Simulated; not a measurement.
# BP: why a crystal expands when it is heated

BP, cubic, space group F4̄3m (No. 216). Phonons at six volumes (LDA) give the vibrational free energy that is added to the static energy. Triangles mark the minima; the curves are shifted so that they don't overlap.

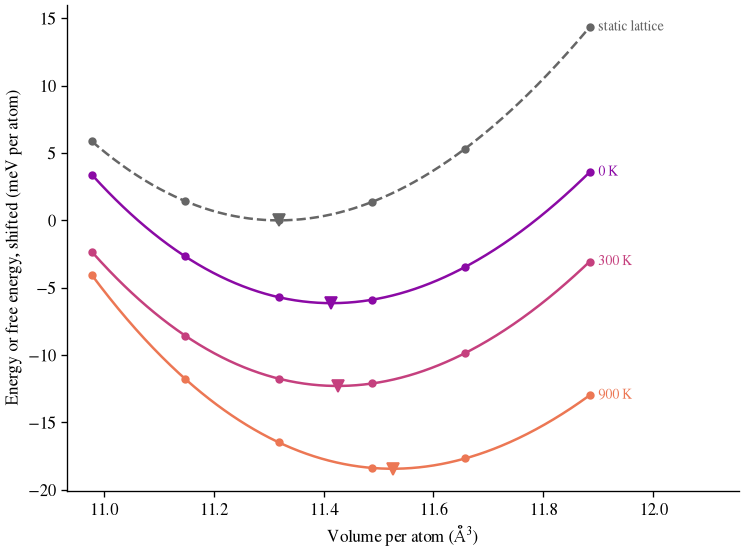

Zero-point vibrations alone move the best volume from 11.32 to 11.41 Å³ per atom, by 0.84 %. At 900 K the minimum lies at 11.53 Å³, 1.0 % above that at 0 K. Where phonons soften on expansion, a larger volume gains entropy, and with temperature that outweighs the elastic cost.

Values given without a source come from calculations.

Measured cost: 48 s on 4 threads of Arm Neoverse V2, shared host (DFPT phonons, LDA, BP, 2 atoms, k-mesh 12×12×12, cutoff 420 eV, q-mesh 4×4×4).
